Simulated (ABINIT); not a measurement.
# How the form of the self-energy moves the gap of TiO2 (Rutile)

Wanted: the gap of TiO2 (Rutile) under several approximations, with cost.

Main program and level: ABINIT 10.8.3; LDA and many-body steps on it, plane waves.

**The experiments to reproduce.**

- Gap 3.03 eV: direct gap, E perpendicular to c; optical experiment; 1.6 K; bulk crystal (literature value) (quoted in “Shallow Valence Band of Rutile GeO2 and P-type Doping”, 2020, arxiv:2011.08928).

- Gap 3.09 ± 0.06 eV: optical gap from Tauc plot assuming indirect allowed transition; UV/vis diffuse reflectance, Kubelka-Munk and Tauc analysis; film (30 nm ALD shell on quartz particles, grown at 200 C, annealed in air at 500 C; rutile-rich with some anatase) on SiO2 (quartz particles) (“Defect-Mediated Crystallization of the Particulate TiO2 Photocatalyst Grown by Atomic Layer Deposition”, 2024, pmc:11726664).

- Gap 3.28 eV: optical bandgap after anatase to rutile transformation; spectroscopic ellipsometry; film (polycrystalline sol-gel film on Si(100), annealed at high temperature below 800 °C) (“Photocatalytic Performance of Sol-Gel Prepared TiO2 Thin Films Annealed at Various Temperatures”, 2023, pmc:10419699).

- Gap 3.05 eV: band gap; bulk crystal (literature experimental value) (quoted in “Hydrogen related defects in titanium dioxide at the interface to palladium”, 2021, arxiv:2112.05953).

This is a report of a sequence of runs, with most program output left out.

### Step 1. Starting point

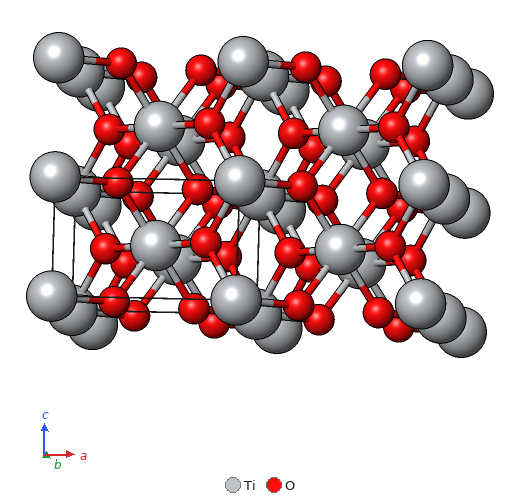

Start, viewed slightly off an axis; titanium light grey, oxygen red. 2×2×2 cells are drawn. Some periodic images of atoms are drawn too.

The cell and positions come from the Crystallography Open Database and are kept as given unless a step says otherwise.

### Step 2. Empty states on the mesh, 4×4×4 mesh, 218 bands

This step: ABINIT 10.8.3; DFT, LDA, plane waves, norm-conserving pseudopotentials.

The sums over transitions need many empty states on a uniform mesh; this step solves for them.

run.abi

```
acell 3*1.0 Angstrom
rprim 
  4.592200000000 0.000000000000 0.000000000000
  0.000000000000 4.592200000000 0.000000000000
  0.000000000000 0.000000000000 2.957400000000
ntypat 2
znucl 22 8
natom 6
typat 1 1 2 2 2 2
xred 
  0.000000000000 0.000000000000 0.000000000000
  0.500000000000 0.500000000000 0.500000000000
  0.304960000000 0.304960000000 0.000000000000
  0.195040000000 0.804960000000 0.500000000000
  0.695040000000 0.695040000000 0.000000000000
  0.804960000000 0.195040000000 0.500000000000
pp_dirpath "pseudos"
pseudos "Ti.upf, O.upf"
ecut 38
ngkpt 4 4 4
nshiftk 1
shiftk 0 0 0
kptopt 1
chksymbreak 0
irdden 1
istwfk *1
nband 218
prtvol 0
optdriver 6
gwr_task "HDIAGO"
paral_kgb 0
occopt 1
indata_prefix "in"
outdata_prefix "out"
tmpdata_prefix "tmp"
```

On the command line:

```console
$ OMP_NUM_THREADS=1 mpirun -n 16 abinit run.abi > log
```

Run time: 5.7 min. Hardware: 16 MPI ranks of Arm Neoverse N1, shared host; peak memory 20 GiB.

Numbers from this step:

* gap: 1.836 eV
* k of the valence top: 0, 0, 0
* k of the conduction bottom: 0, 0, 0
* least direct gap: 1.836 eV
* k points computed: 18
* lowest point of the top converged band, above the valence top: 107.4225 eV

On this mesh the gap is 1.836 eV.

The density comes from a self-consistent run that is not shown.

### Step 3. Screening, 4×4×4 mesh, 210 bands, screening to 190.5 eV

The RPA dielectric matrix is built and inverted for each q.

This step: RPA screening on LDA, plane waves, norm-conserving pseudopotentials.

Edit run.abi of step 2 so:

```diff
@@ -24,10 +24,11 @@
 chksymbreak 0
-irdden 1
 istwfk *1
-nband 218
-prtvol 0
-optdriver 6
-gwr_task "HDIAGO"
-paral_kgb 0
 occopt 1
+irdwfk 1
+optdriver 3
+nband 210
+ecuteps 7
+inclvkb 2
+awtr 1
+symchi 1
 indata_prefix "in"
```

It took 9.5 min on 16 MPI ranks; peak memory 7.4 GiB.

Numbers from this step:

* ε∞ with local fields, on this mesh, along the program's q direction: 8.898
* the same without local fields: 9.351
* plasma frequency: 32.58 eV
* plane waves in the screening matrix: 383

Local fields lower ε∞ by 5 %. On a Γ-centred mesh this coarse the value itself is usually too large, while a short band sum pulls it down.

### Step 4. G0W0, Godby-Needs plasmon pole

The self-energy is evaluated for the states that the input lists, and the levels follow from it, in one-shot runs by the linearised quasiparticle equation.

This step: G0W0 on LDA, plane waves, norm-conserving pseudopotentials.

Edit run.abi of step 3 so:

```diff
@@ -27,8 +27,15 @@
 irdwfk 1
-optdriver 3
+optdriver 4
 nband 210
+gwcalctyp 0
+ecutsigx 38
+symsigma 1
+nkptgw 1
+kptgw 
+  0.0000000000 0.0000000000 0.0000000000
+bdgw 
+  22 26
 ecuteps 7
-inclvkb 2
-awtr 1
-symchi 1
+irdscr 1
+ppmodel 1
 indata_prefix "in"
```

Elapsed: 22 s, on 16 MPI ranks; peak memory 5.9 GiB; 5.8 min of CPU time.

Numbers from this step:

```yaml
g0w0_gap_on_the_points_computed: 3.407 eV
starting_gap_on_the_mesh: 1.836 eV
k_of_the_valence_top: 0, 0, 0
k_of_the_conduction_bottom: 0, 0, 0
z_at_the_valence_top: 0.761
z_at_the_conduction_bottom: 0.775
least_direct_g0w0_gap_on_the_computed_points: 3.407 eV
```

The gap on the mesh goes from 1.84 eV to 3.41 eV, a correction of +1.57 eV.

### Step 5. G0W0, Hybertsen-Louie plasmon pole

Edit run.abi of step 4 so:

```diff
@@ -39,3 +39,3 @@
 irdscr 1
-ppmodel 1
+ppmodel 2
 indata_prefix "in"
```

Run time: 21 s. Hardware: 16 MPI ranks; peak memory 5.2 GiB.

This step gave:

```
G0W0 gap on the points computed              : 4.193 eV
starting gap on the mesh                     : 1.836 eV
k of the valence top                         : 0, 0, 0
k of the conduction bottom                   : 0, 0, 0
Z at the valence top                         : 0.83
Z at the conduction bottom                   : 0.847
least direct G0W0 gap on the computed points : 4.193 eV
```

Against G0W0 in ABINIT (4×4×4 mesh, 210 bands, screening to 190.5 eV, Godby-Needs plasmon pole), the gap moves by +0.786 eV.

### Step 6. G0W0, von der Linden-Horsch plasmon pole

Edit run.abi of step 5 so:

```diff
@@ -39,3 +39,3 @@
 irdscr 1
-ppmodel 2
+ppmodel 3
 indata_prefix "in"
```

The job ended after 21 s (16 MPI ranks; peak memory 3.6 GiB; 5.5 min of CPU time).

This step gave:

```yaml
g0w0_gap_on_the_points_computed: 3.613 eV
starting_gap_on_the_mesh: 1.836 eV
k_of_the_valence_top: 0, 0, 0
k_of_the_conduction_bottom: 0, 0, 0
least_direct_g0w0_gap_on_the_computed_points: 3.613 eV
```

Against G0W0 in ABINIT (4×4×4 mesh, 210 bands, screening to 190.5 eV, Godby-Needs plasmon pole), the gap moves by +0.206 eV.

### Step 7. G0W0, Engel-Farid plasmon pole

Edit run.abi of step 6 so:

```diff
@@ -39,3 +39,3 @@
 irdscr 1
-ppmodel 3
+ppmodel 4
 indata_prefix "in"
```

Wall time 24 s (16 MPI ranks); peak memory 4 GiB.

This step gave:

```yaml
g0w0_gap_on_the_points_computed: 3.560 eV
starting_gap_on_the_mesh: 1.836 eV
k_of_the_valence_top: 0, 0, 0
k_of_the_conduction_bottom: 0, 0, 0
least_direct_g0w0_gap_on_the_computed_points: 3.560 eV
```

Against G0W0 in ABINIT (4×4×4 mesh, 210 bands, screening to 190.5 eV, Godby-Needs plasmon pole), the gap moves by +0.153 eV.

### Step 8. One-shot SEX

This step: one-shot SEX on LDA, plane waves, norm-conserving pseudopotentials.

Edit run.abi of step 7 so:

```diff
@@ -29,3 +29,3 @@
 nband 210
-gwcalctyp 0
+gwcalctyp 6
 ecutsigx 38
@@ -39,3 +39,2 @@
 irdscr 1
-ppmodel 4
 indata_prefix "in"
```

It took 5.2 s on 16 MPI ranks; peak memory 1.2 GiB.

Numbers from this step:

```yaml
quasiparticle_gap_on_the_points_computed: 3.426 eV
starting_gap_on_the_mesh: 1.836 eV
k_of_the_valence_top: 0, 0, 0
k_of_the_conduction_bottom: 0, 0, 0
least_direct_quasiparticle_gap_on_the_computed_points: 3.426 eV
```

Against G0W0 in ABINIT (4×4×4 mesh, 210 bands, screening to 190.5 eV, Godby-Needs plasmon pole), the gap moves by +0.019 eV.

### Step 9. One-shot COHSEX

This step: one-shot COHSEX on LDA, plane waves, norm-conserving pseudopotentials.

Edit run.abi of step 8 so:

```diff
@@ -29,3 +29,3 @@
 nband 210
-gwcalctyp 6
+gwcalctyp 7
 ecutsigx 38
```

The job ended after 5.2 s (16 MPI ranks; peak memory 1.4 GiB).

This step gave:

* quasiparticle gap on the points computed: 3.972 eV
* starting gap on the mesh: 1.836 eV
* k of the valence top: 0, 0, 0
* k of the conduction bottom: 0, 0, 0
* least direct quasiparticle gap on the computed points: 3.972 eV

Against G0W0 in ABINIT (4×4×4 mesh, 210 bands, screening to 190.5 eV, Godby-Needs plasmon pole), the gap moves by +0.565 eV.

### Step 10. One-shot Hartree-Fock

This step: one-shot Hartree-Fock on LDA, plane waves, norm-conserving pseudopotentials.

Edit run.abi of step 9 so:

```diff
@@ -28,4 +28,4 @@
 optdriver 4
-nband 210
-gwcalctyp 7
+nband 28
+gwcalctyp 5
 ecutsigx 38
@@ -37,4 +37,4 @@
   22 26
-ecuteps 7
-irdscr 1
+ixc_sigma 40
+fftgw 31
 indata_prefix "in"
```

It took 4.2 s on 16 MPI ranks; peak memory 1.2 GiB; 65 s of CPU time.

This step gave:

```
quasiparticle gap on the points computed              : 14.56 eV
starting gap on the mesh                              : 1.836 eV
k of the valence top                                  : 0, 0, 0
k of the conduction bottom                            : 0, 0, 0
least direct quasiparticle gap on the computed points : 14.56 eV
```

Against G0W0 in ABINIT (4×4×4 mesh, 210 bands, screening to 190.5 eV, Godby-Needs plasmon pole), the gap moves by +11.152 eV.

### Step 11. Side by side

Times are wall times on 16 MPI ranks of Arm Neoverse N1, shared host, good to a factor of about two. A run's time includes the screening step that it read.

```csv
run,mesh,bands,screening cutoff (eV),DFT gap (eV),gap on the mesh (eV),direct (eV),ε∞ used,time
"G0W0, Godby-Needs plasmon pole",4×4×4,210,190.5,1.836,3.407,3.407,8.90,9.9 min
"G0W0, Hybertsen-Louie plasmon pole",4×4×4,210,190.5,1.836,4.193,4.193,8.90,9.9 min
"G0W0, von der Linden-Horsch plasmon pole",4×4×4,210,190.5,1.836,3.613,3.613,8.90,9.9 min
"G0W0, Engel-Farid plasmon pole",4×4×4,210,190.5,1.836,3.560,3.560,8.90,9.9 min
one-shot SEX,4×4×4,210,190.5,1.836,3.426,3.426,8.90,9.6 min
one-shot COHSEX,4×4×4,210,190.5,1.836,3.972,3.972,8.90,9.6 min
one-shot Hartree-Fock,4×4×4,-,-,1.836,14.559,14.559,-,4.2 s
```

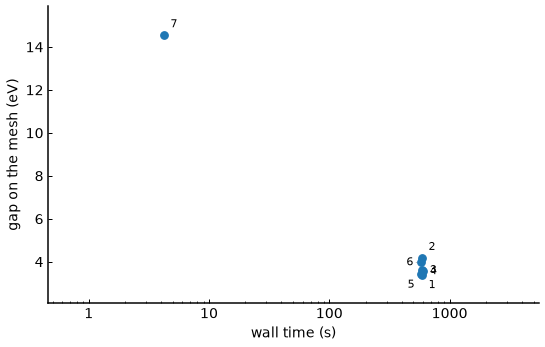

Result against wall time. Points are numbered: 1 G0W0, Godby-Needs plasmon ; 2 G0W0, Hybertsen-Louie plas; 3 G0W0, von der Linden-Horsc; 4 G0W0, Engel-Farid plasmon ; 5 one-shot SEX; 6 one-shot COHSEX; 7 one-shot Hartree-Fock.

### Step 12. What came out

| Item | Value |
| --- | --- |
| G0W0, Godby-Needs plasmon pole | 3.407 eV |
| G0W0, Hybertsen-Louie plasmon pole | 4.193 eV |
| G0W0, von der Linden-Horsch plasmon pole | 3.613 eV |
| G0W0, Engel-Farid plasmon pole | 3.560 eV |
| one-shot SEX | 3.426 eV |
| one-shot COHSEX | 3.972 eV |
| one-shot Hartree-Fock | 14.559 eV |
| known limits | not at the basis limit; coarse k mesh |

**Reading.** G0W0, Hybertsen-Louie plasmon pole: +0.786 eV against G0W0, Godby-Needs plasmon pole. G0W0, von der Linden-Horsch plasmon pole: +0.206 eV against G0W0, Godby-Needs plasmon pole. G0W0, Engel-Farid plasmon pole: +0.153 eV against G0W0, Godby-Needs plasmon pole. One-shot SEX: +0.019 eV against G0W0, Godby-Needs plasmon pole. One-shot COHSEX: +0.565 eV against G0W0, Godby-Needs plasmon pole. One-shot Hartree-Fock: +11.152 eV against G0W0, Godby-Needs plasmon pole. Bare exchange alone opens the gap to 14.56 eV; against G0W0, correlation takes back 11.15 eV. Against experiment, by G0W0, Godby-Needs plasmon pole: the direct gap of 3.41 eV lies +0.38 eV from the measured 3.03 eV (direct, 1.6 K, quoted 2020); the gap of 3.41 eV lies +0.32 eV from the measured 3.09 ± 0.06 eV (indirect, on SiO2 (quartz particles), 2024); the gap of 3.41 eV lies +0.13 eV from the measured 3.28 eV (optical, 2023); the gap of 3.41 eV lies +0.36 eV from the measured 3.05 eV (kind not stated, quoted 2021). An exciton line or allowed optical edge lies below the quasiparticle gap by the binding energy; a forbidden edge can push the onset above it. These are gaps on the mesh, at modest bands and cutoff. The calculation has static nuclei and no excitons; a measured gap holds zero-point and thermal motion, which mostly lowers it. Bands and cutoff are finite, so the gap is not at the basis limit. The miss can reach some tenths of an eV and take either sign; the mesh is an error of its own. In the G0W0 runs levels were corrected at 1 k point alone, so a gap called «on the mesh» is the least over those, and an edge elsewhere would be missed. The 4×4×4 mesh is coarse for this cell, which bears on the long-range parts of exchange and screening.

[Paths, hosts, dates, memory and timing lines, banners, echoed tables and standing remarks are left out of the program output.]

[Logs are printed without paths, hosts, clocks, repeated set-up lines and the standing remarks that a program may print on its own settings, such as how far it seeks lower states.]

[Runs of the session that timed out or met a known fault of the program may be left out.]

[Hosts, paths, dates, database ids (printed as entryN), source tags and the programs' standing remarks are cut or masked in the printed files.]

[G0W0 gaps are taken among the corrected bands and points alone; a level outside them can change the order at an edge.]

[Where the unnamed code stands beside ABINIT at settings called matched, ABINIT's density can come from a denser mesh and the files from another edition; pairs whose starting gaps differed by over 0.03 eV were left out, so agreement reads better than it is.]
